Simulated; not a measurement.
# How the lattice of SnAs takes up heat

SnAs in the cubic space group Fm3̄m, with a = 5.668 Å. The phonons behind the curve were computed with LDA by density-functional perturbation theory on 4 × 4 × 4 wavevectors (a plane-wave cutoff of 1088 eV and 12 × 12 × 12 k-points).

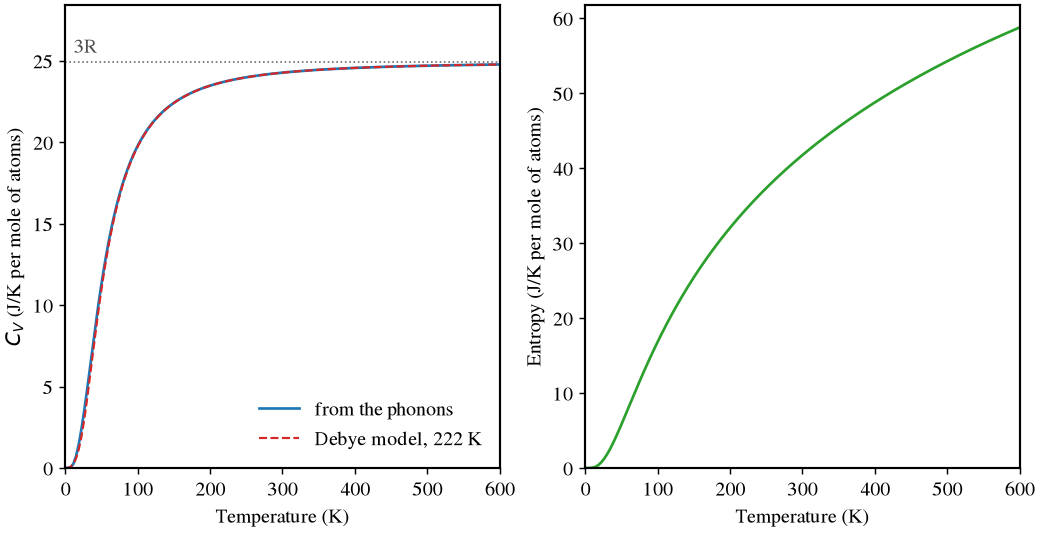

At 300 K the heat capacity is 24.3 J/K per mole of atoms, 97 % of the classical 3R = 24.9. Half of 3R is reached at 54 K and 90 % at 151 K. The highest phonon frequency is 168 cm⁻¹, which corresponds to 242 K: far below that temperature the stiffest modes are hardly excited. The dashed line is a Debye model with 222 K, taken from the second moment of the spectrum. It departs most near 30 K, where it is 0.6 J/K lower than the sum over the computed modes. The vibrational entropy at 300 K is 41.7 J/K per mole of atoms. The calculation is harmonic and at constant volume, so a measured heat capacity at constant pressure lies somewhat higher at high temperature.

Measured cost: 41 min on 4 threads of Arm Neoverse V1, shared host (DFPT phonons and electron-phonon coupling, LDA, SnAs, 2 atoms, k-mesh 12×12×12, cutoff 1088.5 eV, q-mesh 4×4×4).
